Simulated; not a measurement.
CH$_{4}$F$_{2}$OSi: molecular dynamics (part 1 of 2)

- system: CH$_{4}$F$_{2}$OSi, SMILES O[SiH](F)CF
- method: RKS BLYP-d3bjatm/6-31G*

The geometry comes from this level: PBE0-D4/def2-TZVP. Figures and captions count atoms from 1; the log counts them from 0 in places.

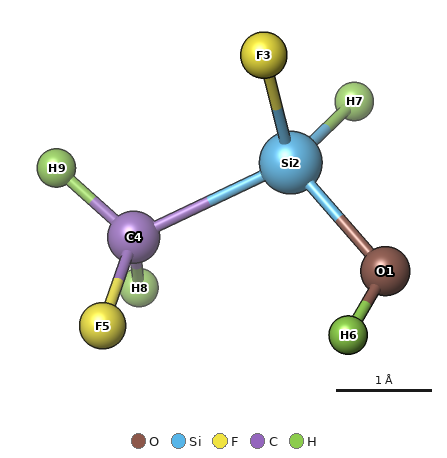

**Figure 1.** The input geometry (ball-and-stick view, seen at a tilt; atoms are numbered from 1 in the order of the input).

**The input**
```yaml
crystal:
  periodic: [false, false, false]
  atoms:
    - {symbol: O, position_ang: [-0.619092, 1.144103, 1.281076]}
    - {symbol: Si, position_ang: [0.573375, 0.323362, 0.539980]}
    - {symbol: F, position_ang: [1.564966, 1.315812, -0.219927]}
    - {symbol: C, position_ang: [-0.172550, -0.833004, -0.747933]}
    - {symbol: F, position_ang: [-1.218284, -0.160806, -1.388337]}
    - {symbol: H, position_ang: [-1.358133, 1.427341, 0.737932]}
    - {symbol: H, position_ang: [1.354973, -0.383739, 1.572979]}
    - {symbol: H, position_ang: [-0.586088, -1.734937, -0.283868]}
    - {symbol: H, position_ang: [0.549434, -1.144432, -1.509003]}
basis:
  gaussian: {orbitals: "6-31G*"}
hamiltonian: {xc: {name: BLYP}, dispersion: d3bjatm}
md: {timestep: 1 fs, n_steps: 50, ensemble: nve, temperature: 300, initial_velocities: maxwell_boltzmann, seed: 204}
```

Machine: 4 threads of Intel Xeon @ 2.80GHz, 23 GiB of memory available, shared host.

Run as:
```bash
dft run in.yaml --threads 4 --pin off --events-out ev --progress --plain --max-ram 10444MiB
```

**The program's output**
```
Functional definition: BLYP
  name "BLYP"
  cite "Becke, Phys. Rev. A 38, 3098 (1988) doi:10.1103/PhysRevA.38.3098"
  cite "Lee, Yang & Parr, Phys. Rev. B 37, 785 (1988) doi:10.1103/PhysRevB.37.785"
  parameter beta = 0.0042
  parameter a = 0.04918
  parameter b = 0.132
  parameter c = 0.2533
  parameter d = 0.349
  exchange = b88_x(beta = beta)
  correlation = lyp_c(a = a, b = b, c = c, d = d)
940 factors; their error is unknown
mean field evaluation 1: about -16451.8914 eV, gradient 7.1e1 eV
mean field evaluation 2: about -16427.3358 eV, gradient 1.3e2 eV
mean field evaluation 4: about -16460.5205 eV, gradient 7.8e0 eV
mean field evaluation 8: about -16460.6335 eV, gradient 1.5e-1 eV
mean field evaluation 16: about -16460.5613 eV, gradient 1.5e-4 eV
mean field -16460.56131832 eV, -604.9144710790 hartree, gradient 5.0e-5 eV, S^2 0.000000; 0 other end points of the search recorded, 0 dependent functions left out
the calculation of the forces begins
reference -16460.56160787 eV, -604.9144817197 hartree; 25, 25 occupied and 62, 62 virtual orbitals, 940 factors
md step     0: t =     0.00 fs  T =   300.0 K  F+E_penalty+E_count = -16460.89306835 eV  E_kin = 0.271446 eV  conserved = -16460.62162235 eV  (27 SCF iters)
these checks for a lower state are left out or cut short: starts, cluster_reference, orbital_swaps, neighbouring_geometries, increment
940 factors; their error is unknown
mean field -16460.55949053 eV, -604.9144039091 hartree, gradient 2.5e-5 eV, S^2 0.000000; 0 other end points of the search recorded, 0 dependent functions left out
the calculation of the forces begins
reference -16460.55978053 eV, -604.9144145664 hartree; 25, 25 occupied and 62, 62 virtual orbitals, 940 factors
md step     1: t =     1.00 fs  T =   298.4 K  F+E_penalty+E_count = -16460.89158923 eV  E_kin = 0.269983 eV  conserved = -16460.62160599 eV  (29 SCF iters, 3 dispersion substeps)
[... from here on the SCF iterations and repeated set-up lines of each step are left out, up to the last step ...]
md step     2: t =     2.00 fs  T =   266.5 K  F+E_penalty+E_count = -16460.86080325 eV  E_kin = 0.241139 eV  conserved = -16460.61966390 eV  (29 SCF iters, 3 dispersion substeps)
md step     3: t =     3.00 fs  T =   232.3 K  F+E_penalty+E_count = -16460.82835441 eV  E_kin = 0.210157 eV  conserved = -16460.61819758 eV  (30 SCF iters, 3 dispersion substeps)
md step     4: t =     4.00 fs  T =   219.0 K  F+E_penalty+E_count = -16460.81652962 eV  E_kin = 0.198113 eV  conserved = -16460.61841651 eV  (29 SCF iters, 3 dispersion substeps)
md step     5: t =     5.00 fs  T =   223.6 K  F+E_penalty+E_count = -16460.82220782 eV  E_kin = 0.202277 eV  conserved = -16460.61993083 eV  (28 SCF iters, 3 dispersion substeps)
md step     6: t =     6.00 fs  T =   222.2 K  F+E_penalty+E_count = -16460.82237798 eV  E_kin = 0.201047 eV  conserved = -16460.62133075 eV  (30 SCF iters, 3 dispersion substeps)
md step     7: t =     7.00 fs  T =   195.2 K  F+E_penalty+E_count = -16460.79735155 eV  E_kin = 0.176622 eV  conserved = -16460.62072909 eV  (30 SCF iters, 3 dispersion substeps)
md step     8: t =     8.00 fs  T =   154.4 K  F+E_penalty+E_count = -16460.75803458 eV  E_kin = 0.139693 eV  conserved = -16460.61834148 eV  (30 SCF iters, 3 dispersion substeps)
md step     9: t =     9.00 fs  T =   134.4 K  F+E_penalty+E_count = -16460.73930714 eV  E_kin = 0.121644 eV  conserved = -16460.61766292 eV  (30 SCF iters, 3 dispersion substeps)
md step    10: t =    10.00 fs  T =   144.6 K  F+E_penalty+E_count = -16460.75066591 eV  E_kin = 0.130798 eV  conserved = -16460.61986742 eV  (30 SCF iters, 3 dispersion substeps)
md step    11: t =    11.00 fs  T =   155.0 K  F+E_penalty+E_count = -16460.76145948 eV  E_kin = 0.140232 eV  conserved = -16460.62122702 eV  (31 SCF iters, 3 dispersion substeps)
md step    12: t =    12.00 fs  T =   145.2 K  F+E_penalty+E_count = -16460.75135769 eV  E_kin = 0.131411 eV  conserved = -16460.61994627 eV  (31 SCF iters, 3 dispersion substeps)
md step    13: t =    13.00 fs  T =   130.8 K  F+E_penalty+E_count = -16460.73679662 eV  E_kin = 0.118382 eV  conserved = -16460.61841503 eV  (31 SCF iters, 3 dispersion substeps)
md step    14: t =    14.00 fs  T =   133.8 K  F+E_penalty+E_count = -16460.73951413 eV  E_kin = 0.121028 eV  conserved = -16460.61848610 eV  (31 SCF iters, 3 dispersion substeps)
md step    15: t =    15.00 fs  T =   154.7 K  F+E_penalty+E_count = -16460.75929160 eV  E_kin = 0.139968 eV  conserved = -16460.61932369 eV  (31 SCF iters, 3 dispersion substeps)
md step    16: t =    16.00 fs  T =   182.1 K  F+E_penalty+E_count = -16460.78432591 eV  E_kin = 0.164756 eV  conserved = -16460.61956969 eV  (31 SCF iters, 3 dispersion substeps)
md step    17: t =    17.00 fs  T =   210.4 K  F+E_penalty+E_count = -16460.81008662 eV  E_kin = 0.190392 eV  conserved = -16460.61969474 eV  (30 SCF iters, 3 dispersion substeps)
md step    18: t =    18.00 fs  T =   235.5 K  F+E_penalty+E_count = -16460.83363880 eV  E_kin = 0.213044 eV  conserved = -16460.62059499 eV  (28 SCF iters, 3 dispersion substeps)
md step    19: t =    19.00 fs  T =   246.6 K  F+E_penalty+E_count = -16460.84370048 eV  E_kin = 0.223123 eV  conserved = -16460.62057714 eV  (31 SCF iters, 3 dispersion substeps)
md step    20: t =    20.00 fs  T =   247.0 K  F+E_penalty+E_count = -16460.84240443 eV  E_kin = 0.223478 eV  conserved = -16460.61892604 eV  (31 SCF iters, 3 dispersion substeps)
md step    21: t =    21.00 fs  T =   257.8 K  F+E_penalty+E_count = -16460.85200418 eV  E_kin = 0.233274 eV  conserved = -16460.61873058 eV  (30 SCF iters, 3 dispersion substeps)
md step    22: t =    22.00 fs  T =   281.1 K  F+E_penalty+E_count = -16460.87483202 eV  E_kin = 0.254355 eV  conserved = -16460.62047653 eV  (30 SCF iters, 3 dispersion substeps)
md step    23: t =    23.00 fs  T =   292.6 K  F+E_penalty+E_count = -16460.88611909 eV  E_kin = 0.264776 eV  conserved = -16460.62134322 eV  (32 SCF iters, 3 dispersion substeps)
md step    24: t =    24.00 fs  T =   276.9 K  F+E_penalty+E_count = -16460.87124132 eV  E_kin = 0.250513 eV  conserved = -16460.62072842 eV  (31 SCF iters, 3 dispersion substeps)
md step    25: t =    25.00 fs  T =   241.8 K  F+E_penalty+E_count = -16460.83824281 eV  E_kin = 0.218818 eV  conserved = -16460.61942502 eV  (32 SCF iters, 3 dispersion substeps)
md step    26: t =    26.00 fs  T =   209.2 K  F+E_penalty+E_count = -16460.80748224 eV  E_kin = 0.189259 eV  conserved = -16460.61822321 eV  (31 SCF iters, 3 dispersion substeps)
md step    27: t =    27.00 fs  T =   196.8 K  F+E_penalty+E_count = -16460.79667012 eV  E_kin = 0.178109 eV  conserved = -16460.61856109 eV  (32 SCF iters, 3 dispersion substeps)
md step    28: t =    28.00 fs  T =   199.3 K  F+E_penalty+E_count = -16460.80052176 eV  E_kin = 0.180318 eV  conserved = -16460.62020400 eV  (31 SCF iters, 3 dispersion substeps)
md step    29: t =    29.00 fs  T =   192.7 K  F+E_penalty+E_count = -16460.79535531 eV  E_kin = 0.174375 eV  conserved = -16460.62098050 eV  (31 SCF iters, 3 dispersion substeps)
md step    30: t =    30.00 fs  T =   167.0 K  F+E_penalty+E_count = -16460.77080989 eV  E_kin = 0.151099 eV  conserved = -16460.61971124 eV  (31 SCF iters, 3 dispersion substeps)
md step    31: t =    31.00 fs  T =   142.3 K  F+E_penalty+E_count = -16460.74665529 eV  E_kin = 0.128749 eV  conserved = -16460.61790659 eV  (32 SCF iters, 3 dispersion substeps)
md step    32: t =    32.00 fs  T =   143.3 K  F+E_penalty+E_count = -16460.74837416 eV  E_kin = 0.129703 eV  conserved = -16460.61867130 eV  (31 SCF iters, 3 dispersion substeps)
md step    33: t =    33.00 fs  T =   159.1 K  F+E_penalty+E_count = -16460.76501021 eV  E_kin = 0.143981 eV  conserved = -16460.62102936 eV  (30 SCF iters, 3 dispersion substeps)
md step    34: t =    34.00 fs  T =   158.0 K  F+E_penalty+E_count = -16460.76394394 eV  E_kin = 0.142996 eV  conserved = -16460.62094832 eV  (32 SCF iters, 3 dispersion substeps)
md step    35: t =    35.00 fs  T =   139.6 K  F+E_penalty+E_count = -16460.74522237 eV  E_kin = 0.126342 eV  conserved = -16460.61888058 eV  (31 SCF iters, 3 dispersion substeps)
md step    36: t =    36.00 fs  T =   131.0 K  F+E_penalty+E_count = -16460.73682274 eV  E_kin = 0.118498 eV  conserved = -16460.61832506 eV  (28 SCF iters, 3 dispersion substeps)
md step    37: t =    37.00 fs  T =   141.6 K  F+E_penalty+E_count = -16460.74742444 eV  E_kin = 0.128111 eV  conserved = -16460.61931381 eV  (31 SCF iters, 3 dispersion substeps)
md step    38: t =    38.00 fs  T =   158.7 K  F+E_penalty+E_count = -16460.76333726 eV  E_kin = 0.143560 eV  conserved = -16460.61977700 eV  (31 SCF iters, 3 dispersion substeps)
md step    39: t =    39.00 fs  T =   173.0 K  F+E_penalty+E_count = -16460.77623658 eV  E_kin = 0.156492 eV  conserved = -16460.61974486 eV  (31 SCF iters, 3 dispersion substeps)
md step    40: t =    40.00 fs  T =   183.2 K  F+E_penalty+E_count = -16460.78567804 eV  E_kin = 0.165757 eV  conserved = -16460.61992131 eV  (31 SCF iters, 3 dispersion substeps)
md step    41: t =    41.00 fs  T =   188.6 K  F+E_penalty+E_count = -16460.79041595 eV  E_kin = 0.170647 eV  conserved = -16460.61976878 eV  (32 SCF iters, 3 dispersion substeps)
md step    42: t =    42.00 fs  T =   193.5 K  F+E_penalty+E_count = -16460.79415616 eV  E_kin = 0.175061 eV  conserved = -16460.61909519 eV  (31 SCF iters, 3 dispersion substeps)
md step    43: t =    43.00 fs  T =   206.6 K  F+E_penalty+E_count = -16460.80619110 eV  E_kin = 0.186892 eV  conserved = -16460.61929874 eV  (32 SCF iters, 3 dispersion substeps)
md step    44: t =    44.00 fs  T =   225.0 K  F+E_penalty+E_count = -16460.82385401 eV  E_kin = 0.203570 eV  conserved = -16460.62028410 eV  (30 SCF iters, 3 dispersion substeps)
md step    45: t =    45.00 fs  T =   235.5 K  F+E_penalty+E_count = -16460.83369668 eV  E_kin = 0.213102 eV  conserved = -16460.62059471 eV  (31 SCF iters, 3 dispersion substeps)
md step    46: t =    46.00 fs  T =   232.2 K  F+E_penalty+E_count = -16460.83023503 eV  E_kin = 0.210059 eV  conserved = -16460.62017577 eV  (30 SCF iters, 3 dispersion substeps)
md step    47: t =    47.00 fs  T =   220.2 K  F+E_penalty+E_count = -16460.81875501 eV  E_kin = 0.199239 eV  conserved = -16460.61951641 eV  (32 SCF iters, 3 dispersion substeps)
md step    48: t =    48.00 fs  T =   210.3 K  F+E_penalty+E_count = -16460.80915952 eV  E_kin = 0.190282 eV  conserved = -16460.61887775 eV  (31 SCF iters, 3 dispersion substeps)
md step    49: t =    49.00 fs  T =   212.6 K  F+E_penalty+E_count = -16460.81105043 eV  E_kin = 0.192335 eV  conserved = -16460.61871494 eV  (31 SCF iters, 3 dispersion substeps)
these checks for a lower state are left out or cut short: starts, cluster_reference, orbital_swaps, neighbouring_geometries, increment
940 factors; their error is unknown
mean field -16460.49916337 eV, -604.9121869268 hartree, gradient 2.7e-5 eV, S^2 0.000000; 0 other end points of the search recorded, 0 dependent functions left out
the calculation of the forces begins
reference -16460.49945234 eV, -604.9121975464 hartree; 25, 25 occupied and 62, 62 virtual orbitals, 940 factors
940 factors; their error is unknown
mean field evaluation 416: about -16460.5685 eV, gradient 1.3e0 eV
mean field -16460.49916337 eV, -604.9121869268 hartree, gradient 2.7e-5 eV, S^2 0.000000; 1 other end points of the search recorded, 0 dependent functions left out
the calculation of the forces begins
reference -16460.49945234 eV, -604.9121975464 hartree; 25, 25 occupied and 62, 62 virtual orbitals, 940 factors
md step    50: t =    50.00 fs  T =   228.3 K  F+E_penalty+E_count = -16460.82611191 eV  E_kin = 0.206565 eV  conserved = -16460.61954662 eV  (28 SCF iters, 3 dispersion substeps)
```

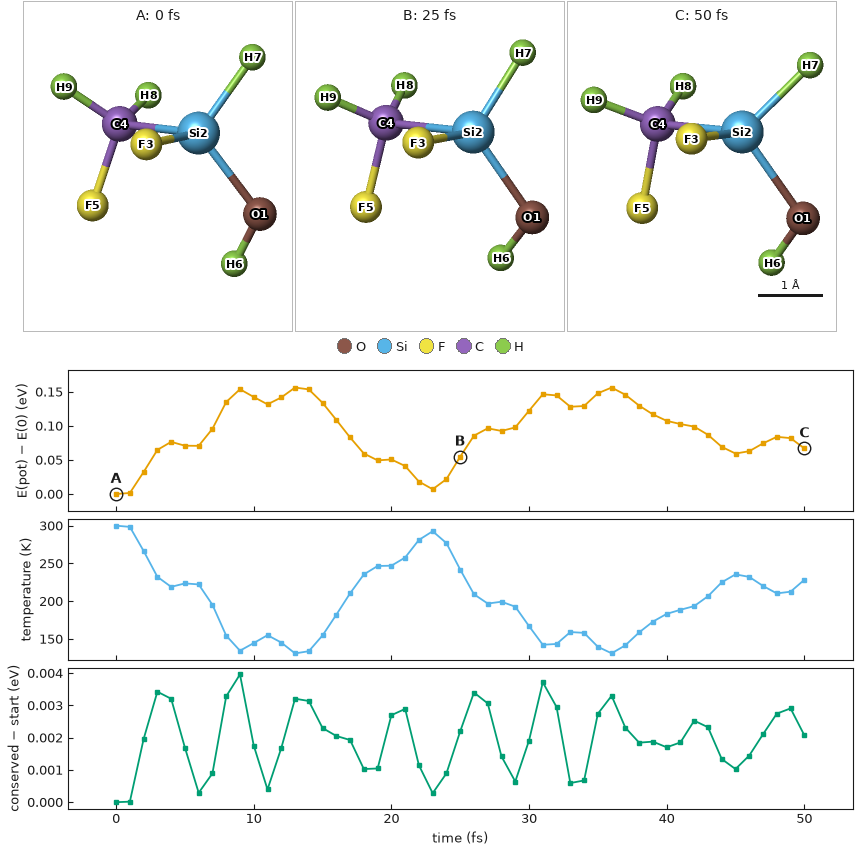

**Figure 2.** Frames of the molecular dynamics (ball-and-stick, seen at a tilt) above the curves, on which the letters mark them. The trajectory kept here has 51 frames over 50 fs. The temperature starts at 300 K, ranges from 131 to 300 K and averages 188 K over the second half. The potential energy ends 0.067 eV above its first value. The conserved quantity stays within 0.004 eV. After an unweighted best fit of the last frame on the first, the root-mean-square displacement is 0.17 Å.

```
Total energy: -16460.82640088 eV, -604.9242126836 hartree
Atom 0 at    -0.691270     1.175084     1.247340 Å, force    -0.168524    -0.378390    -1.018099 eV/Å
Atom 1 at     0.588405     0.318249     0.538612 Å, force    -0.058555     1.268900     0.885193 eV/Å
Atom 2 at     1.683016     1.309016    -0.178180 Å, force    -0.278001    -0.248101     0.133884 eV/Å
Atom 3 at    -0.103493    -0.791423    -0.840787 Å, force    -0.779799    -0.818994    -0.485473 eV/Å
Atom 4 at    -1.340628    -0.208128    -1.325562 Å, force     0.507363     0.100217     0.356981 eV/Å
Atom 5 at    -1.455205     1.293769     0.614104 Å, force     0.628640    -0.088175     0.405016 eV/Å
Atom 6 at     1.255638    -0.250217     1.772310 Å, force    -0.064646    -0.209622    -0.599787 eV/Å
Atom 7 at    -0.407021    -1.792437    -0.406788 Å, force     0.482463     0.492025    -0.500948 eV/Å
Atom 8 at     0.551678    -0.911619    -1.751583 Å, force    -0.268942    -0.117860     0.823232 eV/Å
Dipole moment:    -0.042631    -0.421061    -0.142976 e Å
```

**Trajectory as extended XYZ (Å, eV, eV/Å), 22 of the 51 frames kept, from step=0 to step=50**
```
9
Properties=species:S:1:pos:R:3:forces:R:3 step=0 time_fs=0.0 energy=-16460.89307 temperature=300.0
O    -0.6191    1.1441    1.2811   -0.1982   0.2902   1.1435
Si    0.5734    0.3234    0.5400    0.2131  -0.7922   0.0416
F     1.5650    1.3158   -0.2199    0.7431   0.7106  -0.5798
C    -0.1726   -0.8330   -0.7479    0.3197  -0.2706   0.1942
F    -1.2183   -0.1608   -1.3883   -0.7272   0.5665  -0.3955
H    -1.3581    1.4273    0.7379   -0.6469   0.1946  -0.5660
H     1.3550   -0.3837    1.5730    0.0781  -0.1321   0.2145
H    -0.5861   -1.7349   -0.2839   -0.0729  -0.3789   0.1693
H     0.5494   -1.1444   -1.5090    0.2912  -0.1880  -0.2220
9
Properties=species:S:1:pos:R:3:forces:R:3 step=2 time_fs=2.0 energy=-16460.86080 temperature=266.5
O    -0.6200    1.1537    1.2828   -0.9646   0.4282   0.2715
Si    0.5735    0.3136    0.5377    0.2289  -0.2518   0.5821
F     1.5636    1.3143   -0.2197    0.7605   0.6361  -0.4841
C    -0.1588   -0.8120   -0.7537   -0.7673  -1.4192   1.1549
F    -1.2236   -0.1658   -1.3867   -0.6247   0.5528  -0.4053
H    -1.3864    1.4146    0.7168    0.3928  -0.1782   0.1578
H     1.3464   -0.4054    1.5957   -0.0695   0.0134  -0.0745
H    -0.5883   -1.7366   -0.2229    0.5537   0.6619  -0.6507
H     0.5610   -1.1153   -1.4995    0.4902  -0.4431  -0.5518
```

The run behind this (9 atoms in its input) took 48 s on 4 threads of Intel Xeon at 2.8 GHz. The machine was shared with other jobs. The program was a development build.
